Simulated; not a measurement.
**Run report: Ag, single-point calculation**

- system: Ag (P6₃/mmc, 2 atoms in the cell)
- method: DFT PBE, scalar-relativistic, plane waves, PAW, no spin polarisation

The structure derives from a Materials Project entry. It belongs to a series of runs on one base structure; here: input drawn at random. Figures and captions count atoms from 1; the log counts them from 0 in places.

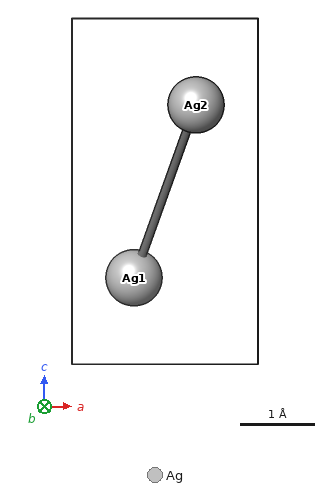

The structure (ball-and-stick view of the cell of the calculation, along the b axis; atoms are numbered from 1 in the order of the input). Near neighbours in the crystal (not all of them lie inside the picture): Ag has 12 Ag at 2.89 to 2.92 Å.

## The input
```yaml
crystal:
  lattice:
    - [2.9222991408, 0.0, 0.0]
    - [-1.4611495704, 2.5307852934, 0.0]
    - [0.0, 0.0, 4.70166181]
  atoms:
    - { symbol: Ag, position: [0.3333333333, 0.6666666667, 0.25] }
    - { symbol: Ag, position: [0.6666666667, 0.3333333333, 0.75] }
basis:
  xc_grid: 2
kpoints:
  mp_grid: { grid: [6, 6, 4] }
hamiltonian:
  xc: pbe
scf:
  occupations: { method: gaussian, width: 0.1 }
  mixing: { beta: 0.48 }
  initial_density: { chi_scale: 0, normalization: atom }
  max_iter: 60
output:
  forces: false
  stress: true
  eigenvalues: true
```

Run as:
```bash
dft run input.yaml --threads 1 --pin off --max-ram 1331MiB --backend cpu --events-out ev --progress --plain --runs-dir out
```

## Output
```
Engine: dft, x86_64-unknown-linux-gnu
Pseudopotentials: kind: paw
Pseudopotential: Ag, paw, valence charge 19, recommended cutoff 420 eV (normal), Ag.paw
Functional definition: PBE
  parameter kappa = 0.804
  parameter beta = 0.06672455060314922
  exchange = pbe_x(kappa = kappa, mu = beta*pi^2/3)
  correlation = pbe_c(beta = beta)
Crystal: 2 atoms, lattice volume = 34.772 Å³
Basis set: ecut = 420 eV, 687 PW (Γ), exchange–correlation on 40×40×64 points (8 copies of the dense FFT grid, shifted against one another)
Bands: 23, of which v1, the nominal top of the filled ones, is band 19 counted from 1 (18 counted from 0)
Symmetry: 24 space group operations
Space group: P63/mmc (ITA 194), of the structure as read, at distance tolerance 3.3e-5 Å
k-points: 21 of 144
Non-local potential: Ag, projectors of the file, l = 0: 3, l = 1: 2, l = 2: 2, l = 3: 1
PAW form: soft (Blöchl's): semilocal exchange-correlation on the pseudo side does not see the compensation charge
PAW one-centre angular grid: Ag, 590 points (default); XC on 64 Gauss nodes
Initial density: superposition of atomic densities (neutral atoms: chi_scale 0, normalization atom)
Initial wavefunctions: pseudopotential atomic-orbital guess
Functional: x = pbe(κ = 0.804, μ = 0.2195149727645171), c = pbe(β = 0.06672455060314922)
SCF iter   1: F=—  HF=-15181.506248 eV  |F-HF|=—  |Δ(HF+E_count)|=         —  Δρ=6.76e-2  dr2=1.72e0  ethr=3.10e-3  ⟨swp⟩=4.2  Hψ=1771  notcnv=0
preconditioner: auto → none  [insulator: Δε(μ)=0.105 eV  Ē_g=10.732 eV  σ=0.100 eV  W_gap=0.53  n_scr=10 (ndim 8)  ℏωp=29.5 eV  f_vac=0.000  D(μ)=1.59/eV (n_scr^D=22)  ε∞_Penn≈8.6]
SCF iter   2: F=—  HF=-15181.135346 eV  |F-HF|=—  |Δ(HF+E_count)|=   3.71e-1  Δρ=3.35e-2  dr2=2.20e-1  ethr=3.10e-3  ⟨swp⟩=2.1  Hψ=981  notcnv=0  defer=5
SCF iter   3: F=—  HF=-15181.057185 eV  |F-HF|=—  |Δ(HF+E_count)|=   7.82e-2  Δρ=7.96e-3  dr2=1.20e-2  ethr=5.78e-4  ⟨swp⟩=2.3  Hψ=904  notcnv=0  defer=5
SCF iter   4: F=—  HF=-15181.053265 eV  |F-HF|=—  |Δ(HF+E_count)|=   3.92e-3  Δρ=7.48e-4  dr2=1.53e-4  ethr=3.16e-5  ⟨swp⟩=2.0  Hψ=795  notcnv=0  defer=5
SCF iter   5: F=—  HF=-15181.053251 eV  |F-HF|=—  |Δ(HF+E_count)|=   1.41e-5  Δρ=1.17e-4  dr2=1.08e-6  ethr=4.03e-7  ⟨swp⟩=2.3  Hψ=695  notcnv=0  defer=5
SCF iter   6: F=—  HF=-15181.053247 eV  |F-HF|=—  |Δ(HF+E_count)|=   4.25e-6  Δρ=8.35e-6  dr2=9.73e-9  ethr=2.63e-10  ⟨swp⟩=6.2  Hψ=2058  notcnv=0
SCF iter   7: F=-15181.053247 eV  HF=-15181.053247 eV  |F-HF|=1.71e-10  |Δ(HF+E_count)|=   4.98e-9  Δρ=1.04e-6  dr2=2.66e-10  ethr=2.56e-11  ⟨swp⟩=1.5  Hψ=1362  notcnv=0
SCF 1 converged in 7 iterations: F = -15181.053247 eV  dr2 = 2.66e-10
  greatest PAW one-centre occupation: 1.000 electrons in one spin orbital (limit 2), on the Ag atom at site 1 (counted from 0), in its partial waves of l = 0
```

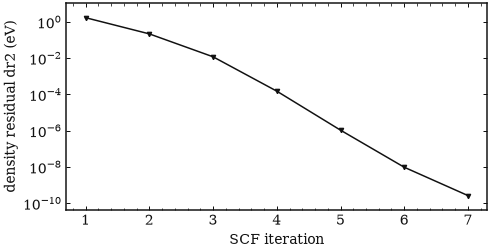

Convergence of the self-consistent field: density residual dr2 against the SCF iteration. The residual falls at every step.

```
SCF converged after 7 iterations
Free energy (F): -15181.053247 eV
Harris-Foulkes:  -15181.053247 eV  (|F-HF|=1.71e-10)
Internal energy: -15181.049585 eV  (E = F + TS)
E sigma→0 (E₀):  -15181.051416 eV
Entropy (-TS):   -0.003662 eV (-1.831 meV/atom)
Fermi energy:    16.775799 eV
--- Per-component energies (eV) ---
  E_band       = -481.656418
  E_kinetic    = 1055.015010
  E_local      = -4450.381118  (includes V_loc(G=0)·N_el)
  E_nonlocal   = 160.045383
  E_hartree    = 2023.432080
  E_xc         = -369.909412
  E_vxc        = -470.034229  (∫ρ·V_xc dr)
  E_paw        = -7804.100909  (= ΣΔE_a)
  E_vpaw       = -823.164878  (= ΣTr[D̂ρ^β])
  E_aug_tail   = 0.000657  (compensation charges beyond the density's cutoff)
  E_ewald      = -5795.151275
  E_smearing   = -0.003662  (= −TS)
  E_closure    = -0.000000  (closes the sum)
  Σ components = -15181.053247   (vs F -15181.053247, Δ=0.00e0)
--- Stress (GPa, compression-positive) ---
        3.778845      -0.000000       0.000000
       -0.000000       3.778845      -0.000000
        0.000000      -0.000000       2.931724
  P = ⅓ Tr σ = 3.4965 GPa (34.965 kbar)
--- Band table (eV; the first three rows and the last of 21) ---
  k-point 0: bands = ["-74.9560", "-74.9392", "-38.5222", "-38.3765", "-38.3765", "-38.3633", "-38.3512", "-38.3512", "9.2890", "10.6767", "12.2794", "12.3189", "12.3189", "12.5641", "12.5641", "12.8315", "12.8315", "13.8717", "13.8717", "16.6802", "20.6306", "32.3137", "34.5295"]
  k-point 1: bands = ["-74.9535", "-74.9417", "-38.4991", "-38.3868", "-38.3728", "-38.3728", "-38.3549", "-38.3549", "9.7676", "10.7718", "12.1917", "12.2191", "12.2191", "12.4379", "12.4379", "13.1268", "13.1268", "13.8198", "13.8198", "14.5870", "23.5480", "31.7958", "33.4347"]
  k-point 2: bands = ["-74.9476", "-74.9476", "-38.4431", "-38.4431", "-38.3639", "-38.3639", "-38.3639", "-38.3639", "10.7016", "10.7016", "12.2446", "12.2446", "12.2446", "12.2446", "12.4988", "12.4988", "13.5656", "13.5656", "13.5656", "13.5656", "28.2411", "28.2411", "32.6670"]
  k-point 20: bands = ["-74.9368", "-74.9368", "-38.4805", "-38.4805", "-38.4404", "-38.4404", "-38.3887", "-38.3887", "11.4242", "11.4242", "11.8443", "11.8443", "12.3988", "12.3988", "12.9456", "12.9456", "13.9044", "13.9044", "20.9035", "20.9035", "22.4257", "22.4257", "22.6442"]
```

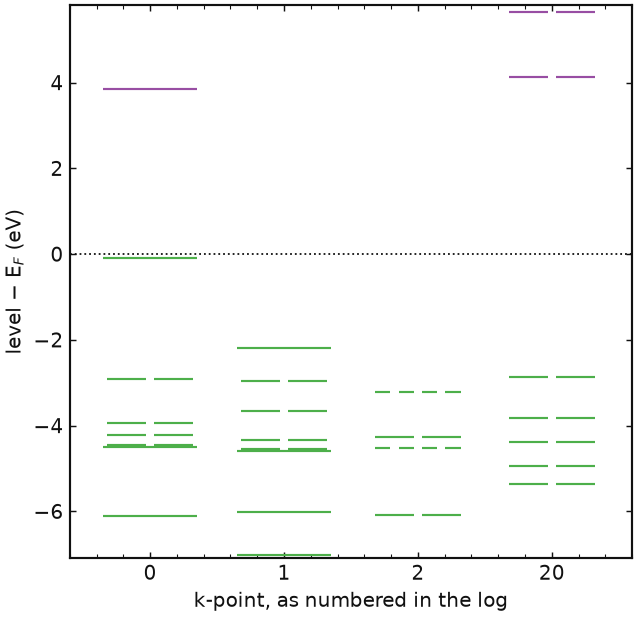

Kohn–Sham levels near the Fermi level (dotted) at the few k-points that the log prints; levels within 0.02 eV of each other stand side by side. The system is metallic on the full mesh.

## Summary

- outcome: converged
- space group (tolerance 0.01 Å): P6₃/mmc (194)
- electrons treated: 38
- free energy: −15181.0532 eV
- Fermi energy: 16.776 eV
- gap on the k-point mesh: none (metallic)
- pressure: 3.50 GPa
- hardware: 1 thread of an x86-64 CPU, shared host
- wall time: 2.1 s
- peak memory: 0.27 GiB
